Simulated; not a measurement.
**Single-point calculation, with input and output: ZnS (part 1 of 2)**

- system: ZnS (slab, 16 atoms in the cell)
- method: DFT, LDA, plane waves, PAW, no spin polarisation

The structure derives from an entry of the Crystallography Open Database. Figures and captions count atoms from 1; the log counts them from 0 in places.

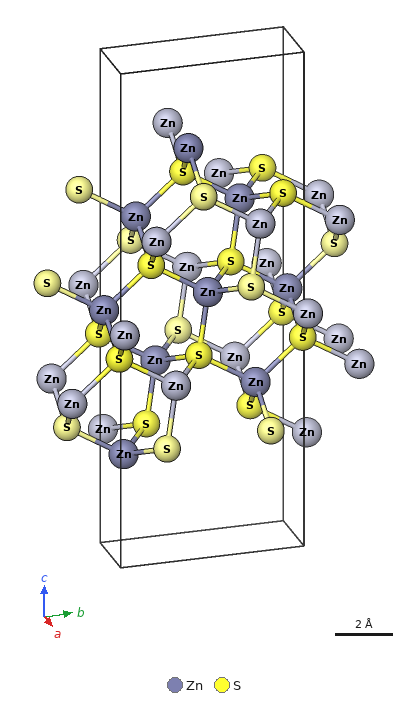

Figure 1. The input geometry (ball-and-stick view of the cell of the calculation, with the vacuum cut short, seen slightly off an axis; neighbours outside the cell are drawn fainter). An atom can appear more than once, as a periodic image. Near neighbours in the periodic cell (some may lie outside the picture): Zn has 3 S at 2.32 Å; S has 3 Zn at 2.32 Å; Zn has 4 S at 2.32 Å; S has 4 Zn at 2.32 Å; Zn has 2 S at 2.32 Å.

### Input file
```yaml
crystal:
  lattice:
    - [3.781569491, 0.0, 0.0]
    - [-1.8907847455, 7.019744276, 0.0]
    - [0.0, 0.0, 26.1039951859]
  atoms:
    - { symbol: Zn, position: [0.5341460604, 0.0682921208, 0.2873123423] }
    - { symbol: S, position: [0.1196649916, 0.2393299832, 0.3103321756] }
    - { symbol: S, position: [0.3878026662, 0.7756053324, 0.3288267545] }
    - { symbol: Zn, position: [0.8748344333, 0.7496688665, 0.3797852369] }
    - { symbol: Zn, position: [0.1429721078, 0.2859442157, 0.3982798159] }
    - { symbol: S, position: [0.7284910391, 0.4569820781, 0.4212996492] }
    - { symbol: S, position: [0.9966287136, 0.9932574273, 0.4397942281] }
    - { symbol: Zn, position: [0.4836604807, 0.9673209614, 0.4907527105] }
    - { symbol: Zn, position: [0.7517981553, 0.5035963106, 0.5092472895] }
    - { symbol: S, position: [0.3373170865, 0.674634173, 0.5322671228] }
    - { symbol: S, position: [0.6054547611, 0.2109095222, 0.5507617017] }
    - { symbol: Zn, position: [0.0924865282, 0.1849730563, 0.6017201841] }
    - { symbol: Zn, position: [0.3606242027, 0.7212484055, 0.6202147631] }
    - { symbol: S, position: [0.946143134, 0.8922862679, 0.6432345964] }
    - { symbol: S, position: [0.2142808085, 0.4285616171, 0.6617291753] }
    - { symbol: Zn, position: [0.7013125756, 0.4026251512, 0.7126876577] }
basis:
  ecutrho_ratio: 4
kpoints:
  mp_grid: { grid: [7, 4, 1] }
hamiltonian:
  xc: lda
  pseudopotentials: { kind: paw, source: dft }
scf:
  occupations: { method: gaussian, width: 0.05 }
  n_extra_bands: 2
output:
  forces: true
  eigenvalues: true
  stress: true
efield:
  axis: 3
  dipole_correction: true
  ramp_width: 0.04
```

Run as:
```bash
dft run input.yaml --threads 2 --pin off --max-ram 5120MiB --backend cpu --events-out ev --progress --plain --runs-dir out
```

### Log
```
Warning: crystal.symmetry: narrowed to the stabiliser of the k-point mesh — unitary ops 2 → 1; excluded 1 operation that carries a point of the 7×4×1 mesh (shift [0, 0, 0]) off the mesh (the run samples exactly the mesh kpoints.mp_grid names, as under crystal.symmetry.detect: false, and its converged state has the mesh's symmetry, not the crystal's; ε∞, the Born charges and the force constants of a linear response (`dielectric:` by the response, `phonons.method: dfpt`) are averaged over those of the crystal's operations that the state keeps within a tolerance, where `mesh_tensors`, `unaveraged_element` or `gamma_mean_max_change_ev_ang2` stands beside them; a row that `dielectric.field_direction` solves alone is averaged likewise, with nothing beside; a Γ-centred mesh of equal divisions is mapped onto itself by every operation and keeps the whole group, as does a half-shifted one under kpoints.further_shifts: images)
scf.n_extra_bands = 2 over 104 filled bands (N_el = 208.0): the run solves 106 bands
Engine: dft, x86_64-unknown-linux-gnu
Pseudopotentials: kind: paw
Pseudopotential: Zn, paw, valence charge 20, recommended cutoff 660 eV (normal), Zn.paw
Pseudopotential: S, paw, valence charge 6, recommended cutoff 510 eV (normal), S.paw
Functional definition: SPW92
  exchange = slater_x
  correlation = pw_c
Crystal: 16 atoms, lattice volume = 692.948 Å³
Basis set: ecut = 660 eV, 26619 PW (Γ)
Bands: 106, of which v1, the nominal top of the filled ones, is band 104 counted from 1 (103 counted from 0)
Symmetry: 1 space group operations
k-points: 15 of 28 (time reversal used)
Non-local potential: Zn, projectors of the file, l = 0: 3, l = 1: 3, l = 2: 3, l = 3: 1
Non-local potential: S, projectors of the file, l = 0: 2, l = 1: 2, l = 2: 2
PAW form: soft (Blöchl's): semilocal exchange-correlation on the pseudo side does not see the compensation charge
PAW frozen core: Zn, regenerated for the run's functional, and the local potential with it (the file was generated under x = pbe(κ = 0.804, μ = 0.2195149727645171), c = pbe(β = 0.06672455060314922))
PAW frozen core: S, regenerated for the run's functional, and the local potential with it (the file was generated under x = pbe(κ = 0.804, μ = 0.2195149727645171), c = pbe(β = 0.06672455060314922))
PAW one-centre angular grid: Zn, 590 points (default); XC on 64 Gauss nodes
PAW one-centre angular grid: S, 110 points (default); XC on 64 Gauss nodes
Initial density: superposition of atomic densities (neutral atoms: chi_scale 0, normalization atom)
Initial wavefunctions: pseudopotential atomic-orbital guess
Functional: x = slater, c = lda
SCF iter   1: F=—  HF=-66252.649446 eV  |F-HF|=—  |Δ(HF+E_count)|=         —  Δρ=3.61e-2  dr2=2.14e1  ethr=3.10e-3  p=-0.000 e·Å  D=-1.26e-9 V/Å  ΔV_dip=0.00 eV  dr2_dipole=3.88e0  V_vac-E_F(+/−)=5.81/5.81 eV  ⟨swp⟩=8.3  Hψ=7895  notcnv=0
efield: sawtooth ramp at fractional position 0.9800 (placed from the atoms, in the widest stretch of the axis that holds none; the zero of the levels goes with the place), width 0.0400; the density the first Hamiltonian is built on has a dipole p = -0.000 e·Å; the dipole correction subtracts the counter field D = -1.26e-9 V/Å, which shifts the + side's vacuum level by +0.00 eV against the − side's; the planar-averaged density in the ramp window peaks in size at 3.9e-7 e/Å³
preconditioner: auto → Resta (q_TF=auto, 2.232 Å⁻¹)  ε∞=6.1  [insulator: Δε(μ)=1.938 eV  Ē_g=7.522 eV  σ=0.050 eV  W_gap=1.00  n_scr=138 (ndim 8)  ℏωp=16.9 eV  f_vac=0.521  D(μ)=0.00/eV (n_scr^D=0)  ε∞_Penn≈6.1  vacuum switching on, ρ_ref=4.1e-3 e/Å³]
SCF iter   2: F=—  HF=-66249.548887 eV  |F-HF|=—  |Δ(HF+E_count)|=    3.10e0  Δρ=2.59e-2  dr2=5.36e1  ethr=3.10e-3  p=0.583 e·Å  D=1.52e-1 V/Å  ΔV_dip=-3.97 eV  dr2_dipole=4.06e1  V_vac-E_F(+/−)=2.72/6.69 eV  ⟨swp⟩=3.4  Hψ=3201  notcnv=0  recentre
preconditioner: auto → LDOS  [insulator: Δε(μ)=0.109 eV  Ē_g=7.158 eV  σ=0.050 eV  W_gap=0.72  n_scr=138 (ndim 8)  ℏωp=16.9 eV  f_vac=0.518  D(μ)=2.95/eV (n_scr^D=6)  ε∞_Penn≈6.6  β→1.0]
SCF iter   3: F=—  HF=-66251.629113 eV  |F-HF|=—  |Δ(HF+E_count)|=    2.08e0  Δρ=2.19e-2  dr2=2.07e1  ethr=3.10e-3  p=-0.494 e·Å  D=-1.29e-1 V/Å  ΔV_dip=3.37 eV  dr2_dipole=9.68e0  V_vac-E_F(+/−)=6.99/3.62 eV  ⟨swp⟩=2.9  Hψ=3079  notcnv=0
SCF iter   4: F=—  HF=-66249.006952 eV  |F-HF|=—  |Δ(HF+E_count)|=    2.62e0  Δρ=1.11e-2  dr2=1.13e1  ethr=3.10e-3  p=-0.320 e·Å  D=-8.34e-2 V/Å  ΔV_dip=2.18 eV  dr2_dipole=7.31e0  V_vac-E_F(+/−)=5.70/3.52 eV  ⟨swp⟩=2.9  Hψ=3090  notcnv=0
SCF iter   5: F=—  HF=-66247.448544 eV  |F-HF|=—  |Δ(HF+E_count)|=    1.56e0  Δρ=7.52e-3  dr2=5.40e0  ethr=3.10e-3  p=0.000 e·Å  D=1.11e-4 V/Å  ΔV_dip=-0.00 eV  dr2_dipole=3.60e0  V_vac-E_F(+/−)=4.58/4.58 eV  ⟨swp⟩=1.9  Hψ=2099  notcnv=0
SCF iter   6: F=—  HF=-66247.353312 eV  |F-HF|=—  |Δ(HF+E_count)|=   9.52e-2  Δρ=1.64e-2  dr2=3.92e1  ethr=2.59e-3  p=0.298 e·Å  D=7.77e-2 V/Å  ΔV_dip=-2.03 eV  dr2_dipole=2.87e1  V_vac-E_F(+/−)=3.70/5.73 eV  ⟨swp⟩=2.1  Hψ=2117  notcnv=0  recentre
SCF iter   7: F=—  HF=-66247.263999 eV  |F-HF|=—  |Δ(HF+E_count)|=   8.93e-2  Δρ=5.66e-3  dr2=4.56e0  ethr=2.59e-3  p=0.017 e·Å  D=4.57e-3 V/Å  ΔV_dip=-0.12 eV  dr2_dipole=3.23e0  V_vac-E_F(+/−)=4.49/4.61 eV  ⟨swp⟩=2.0  Hψ=2104  notcnv=0
SCF iter   8: F=—  HF=-66246.915068 eV  |F-HF|=—  |Δ(HF+E_count)|=   3.49e-1  Δρ=4.07e-3  dr2=2.52e0  ethr=2.19e-3  p=0.120 e·Å  D=3.14e-2 V/Å  ΔV_dip=-0.82 eV  dr2_dipole=1.81e0  V_vac-E_F(+/−)=4.16/4.98 eV  ⟨swp⟩=1.0  Hψ=2085  notcnv=0
SCF iter   9: F=—  HF=-66246.836112 eV  |F-HF|=—  |Δ(HF+E_count)|=   7.90e-2  Δρ=1.43e-3  dr2=2.32e-1  ethr=1.21e-3  p=0.164 e·Å  D=4.27e-2 V/Å  ΔV_dip=-1.12 eV  dr2_dipole=1.58e-1  V_vac-E_F(+/−)=4.05/5.16 eV  ⟨swp⟩=1.0  Hψ=1590  notcnv=0
SCF iter  10: F=—  HF=-66246.836437 eV  |F-HF|=—  |Δ(HF+E_count)|=   3.24e-4  Δρ=2.04e-3  dr2=5.47e-1  ethr=1.12e-4  p=0.182 e·Å  D=4.75e-2 V/Å  ΔV_dip=-1.24 eV  dr2_dipole=3.99e-1  V_vac-E_F(+/−)=4.01/5.25 eV  ⟨swp⟩=1.3  Hψ=2090  notcnv=0
SCF iter  11: F=—  HF=-66246.885067 eV  |F-HF|=—  |Δ(HF+E_count)|=   4.86e-2  Δρ=3.72e-3  dr2=1.93e0  ethr=1.12e-4  p=0.123 e·Å  D=3.20e-2 V/Å  ΔV_dip=-0.84 eV  dr2_dipole=1.40e0  V_vac-E_F(+/−)=4.19/5.02 eV  ⟨swp⟩=2.3  Hψ=2203  notcnv=0  recentre
SCF iter  12: F=—  HF=-66246.830736 eV  |F-HF|=—  |Δ(HF+E_count)|=   5.43e-2  Δρ=5.59e-4  dr2=4.34e-2  ethr=1.12e-4  p=0.164 e·Å  D=4.27e-2 V/Å  ΔV_dip=-1.12 eV  dr2_dipole=3.03e-2  V_vac-E_F(+/−)=4.07/5.19 eV  ⟨swp⟩=1.1  Hψ=1988  notcnv=0
SCF iter  13: F=—  HF=-66246.830130 eV  |F-HF|=—  |Δ(HF+E_count)|=   6.06e-4  Δρ=1.97e-4  dr2=3.55e-3  ethr=2.08e-5  p=0.164 e·Å  D=4.29e-2 V/Å  ΔV_dip=-1.12 eV  dr2_dipole=2.45e-3  V_vac-E_F(+/−)=4.08/5.20 eV  ⟨swp⟩=1.0  Hψ=1689  notcnv=0
SCF iter  14: F=—  HF=-66246.830554 eV  |F-HF|=—  |Δ(HF+E_count)|=   4.24e-4  Δρ=4.92e-4  dr2=3.79e-2  ethr=1.71e-6  p=0.167 e·Å  D=4.37e-2 V/Å  ΔV_dip=-1.14 eV  dr2_dipole=2.74e-2  V_vac-E_F(+/−)=4.08/5.22 eV  ⟨swp⟩=1.8  Hψ=1616  notcnv=0
SCF iter  15: F=—  HF=-66246.830100 eV  |F-HF|=—  |Δ(HF+E_count)|=   4.54e-4  Δρ=6.43e-5  dr2=1.19e-4  ethr=1.71e-6  p=0.164 e·Å  D=4.29e-2 V/Å  ΔV_dip=-1.12 eV  dr2_dipole=6.70e-5  V_vac-E_F(+/−)=4.09/5.21 eV  ⟨swp⟩=1.1  Hψ=1591  notcnv=0
SCF iter  16: F=—  HF=-66246.830137 eV  |F-HF|=—  |Δ(HF+E_count)|=   3.72e-5  Δρ=1.04e-4  dr2=1.39e-3  ethr=5.70e-8  p=0.163 e·Å  D=4.26e-2 V/Å  ΔV_dip=-1.11 eV  dr2_dipole=9.84e-4  V_vac-E_F(+/−)=4.09/5.20 eV  ⟨swp⟩=2.0  Hψ=2466  notcnv=0
SCF iter  17: F=—  HF=-66246.830128 eV  |F-HF|=—  |Δ(HF+E_count)|=   9.41e-6  Δρ=3.16e-5  dr2=1.05e-4  ethr=5.70e-8  p=0.163 e·Å  D=4.26e-2 V/Å  ΔV_dip=-1.11 eV  dr2_dipole=7.51e-5  V_vac-E_F(+/−)=4.09/5.21 eV  ⟨swp⟩=1.2  Hψ=1593  notcnv=0
SCF iter  18: F=—  HF=-66246.830134 eV  |F-HF|=—  |Δ(HF+E_count)|=   5.71e-6  Δρ=7.57e-5  dr2=8.51e-4  ethr=5.07e-8  p=0.164 e·Å  D=4.27e-2 V/Å  ΔV_dip=-1.11 eV  dr2_dipole=5.95e-4  V_vac-E_F(+/−)=4.09/5.21 eV  ⟨swp⟩=1.4  Hψ=1600  notcnv=0  recentre
SCF iter  19: F=—  HF=-66246.830112 eV  |F-HF|=—  |Δ(HF+E_count)|=   2.20e-5  Δρ=7.91e-6  dr2=4.96e-6  ethr=5.07e-8  p=0.163 e·Å  D=4.26e-2 V/Å  ΔV_dip=-1.11 eV  dr2_dipole=2.37e-6  V_vac-E_F(+/−)=4.09/5.21 eV  ⟨swp⟩=1.1  Hψ=1591  notcnv=0
SCF iter  20: F=—  HF=-66246.830287 eV  |F-HF|=—  |Δ(HF+E_count)|=   1.76e-4  Δρ=3.68e-6  dr2=3.41e-7  ethr=2.38e-9  p=0.163 e·Å  D=4.26e-2 V/Å  ΔV_dip=-1.11 eV  dr2_dipole=2.48e-8  V_vac-E_F(+/−)=4.09/5.21 eV  ⟨swp⟩=1.4  Hψ=1627  notcnv=0
SCF iter  21: F=—  HF=-66246.830287 eV  |F-HF|=—  |Δ(HF+E_count)|=   1.50e-8  Δρ=3.61e-6  dr2=2.46e-7  ethr=1.64e-10  p=0.163 e·Å  D=4.26e-2 V/Å  ΔV_dip=-1.11 eV  dr2_dipole=1.20e-7  V_vac-E_F(+/−)=4.09/5.21 eV  ⟨swp⟩=2.2  Hψ=2465  notcnv=0
SCF iter  22: F=-66246.830287 eV  HF=-66246.830287 eV  |F-HF|=4.27e-8  |Δ(HF+E_count)|=   1.17e-8  Δρ=1.75e-6  dr2=5.22e-8  ethr=4.81e-11  p=0.163 e·Å  D=4.26e-2 V/Å  ΔV_dip=-1.11 eV  dr2_dipole=8.91e-9  V_vac-E_F(+/−)=4.09/5.21 eV  ⟨swp⟩=3.7  Hψ=6684  notcnv=0
SCF 1 converged in 22 iterations: F = -66246.830287 eV  dr2 = 5.22e-8
  greatest PAW one-centre occupation: 0.999 electrons in one spin orbital (limit 2), on the Zn atom at site 15 (counted from 0), in its partial waves of l = 0
```

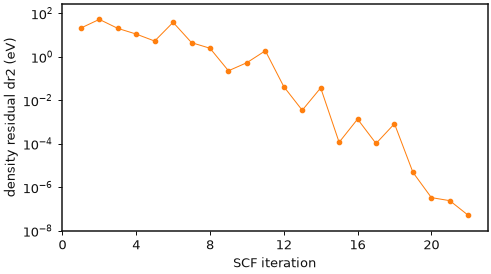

Figure 2. Convergence of the self-consistent field: density residual dr2 against the SCF iteration. The residual falls unevenly and jumps up by a factor of two or more 7 times on the way down.

```
SCF converged after 22 iterations
Free energy (F): -66246.830287 eV
Harris-Foulkes:  -66246.830287 eV  (|F-HF|=4.27e-8)
Internal energy: -66246.816135 eV  (E = F + TS)
E sigma→0 (E₀):  -66246.823211 eV
Entropy (-TS):   -0.014152 eV (-0.884 meV/atom)
Fermi energy:    0.590825 eV
Dipole field:    D = 0.042687 V/Å  (p = 0.163469 e·Å, saw-weighted, corrected)
Work function:   Φ+ = 4.0926 eV   Φ− = 5.2069 eV
Levels:          The Fermi level and band energies are counted from a zero that moves with the ramp; work functions are not
--- Per-component energies (eV) ---
  E_band       = -6528.310802
  E_kinetic    = 5212.618753
  E_local      = -253875.476637  (includes V_loc(G=0)·N_el)
  E_nonlocal   = 8017.989374
  E_hartree    = 119837.689598
  E_xc         = -1750.760414
  E_vxc        = -2163.077007  (∫ρ·V_xc dr)
  E_paw        = -17711.647709  (= ΣΔE_a)
  E_vpaw       = -3396.436447  (= ΣTr[D̂ρ^β])
  E_aug_tail   = 0.001680  (compensation charges beyond the density's cutoff)
  E_efield     = 0.003489  (sawtooth field / dipole correction)
  E_vefield    = 0.754148  (∫n·V_field dr)
  E_ewald      = 74017.831949
  E_core_change = 4.933783  (= ΣΔE_core)
  E_smearing   = -0.014152  (= −TS)
  E_closure    = 0.000000  (closes the sum)
  Σ components = -66246.830287   (vs F -66246.830287, Δ=0.00e0)
```

Run time: the run behind this (16 atoms in its input) took 72 s (wall time) on 2 threads of AMD EPYC 9R45 (Zen 5), with a peak memory of 2.8 GiB. The host was shared, and the program was a development build.
